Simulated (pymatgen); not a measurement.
# CuPb₂H₄Cl₂O₄ seen with X-rays and with neutrons

CuPb₂H₄Cl₂O₄ (space group P4mm, No. 99), with a = 5.880 Å and c = 5.500 Å. The two patterns below are simulations from the same structure, for X-rays of 0.7749 Å and neutrons of 1.622 Å (without magnetic scattering). The axis Q = 4π sin θ/λ doesn’t depend on the wavelength, so lines of the same planes stand at the same place.

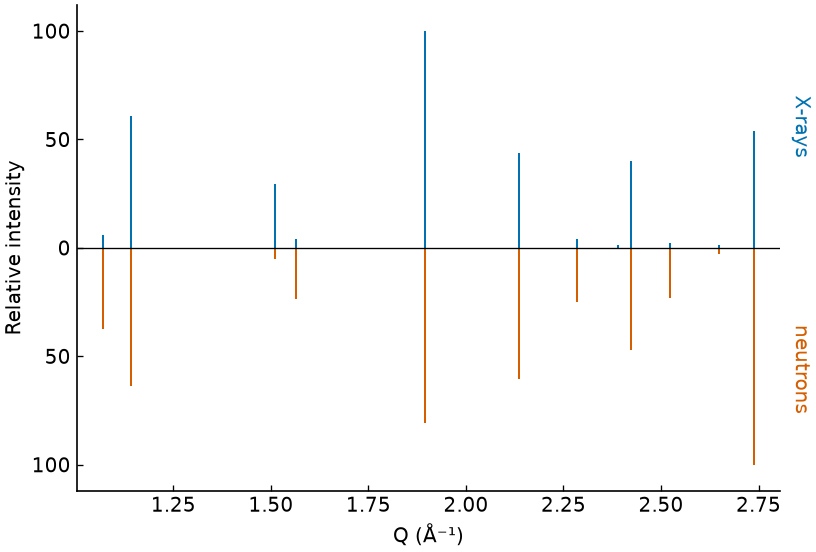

In the range that both cover, (111) (d = 3.317 Å) is the strongest line with X-rays and (112) (d = 2.294 Å) with neutrons. (112) goes from 54 % with X-rays to 100 % with neutrons. X-rays scatter from electrons, so Pb with 82 of them outweighs H with 1, and the atoms' scattering falls off towards high Q. Neutrons scatter from nuclei, without such a fall-off, and with scattering lengths that have nothing to do with the number of electrons: 9.4 fm for Pb, 7.7 fm for Cu, 9.6 fm for Cl, 5.8 fm for O and −3.7 fm for H. The negative sign of H means a phase opposite to that of the other nuclei. The X-ray pattern was computed with B factors of 0.8 to 2.2 Å², the neutron pattern with B factors of 1.0 to 2.1 Å². Both patterns are scaled to their strongest line in the range shown; lines under about 2 % are missing.

Measured cost of the runs behind these results (pymatgen, CuH4Pb2Cl2O4), all on 1 thread of Arm Neoverse V2, shared host:

| run | wall time |
| --- | --- |
| X-ray powder pattern | 1.1 s |
| neutron powder pattern | 1.3 s |
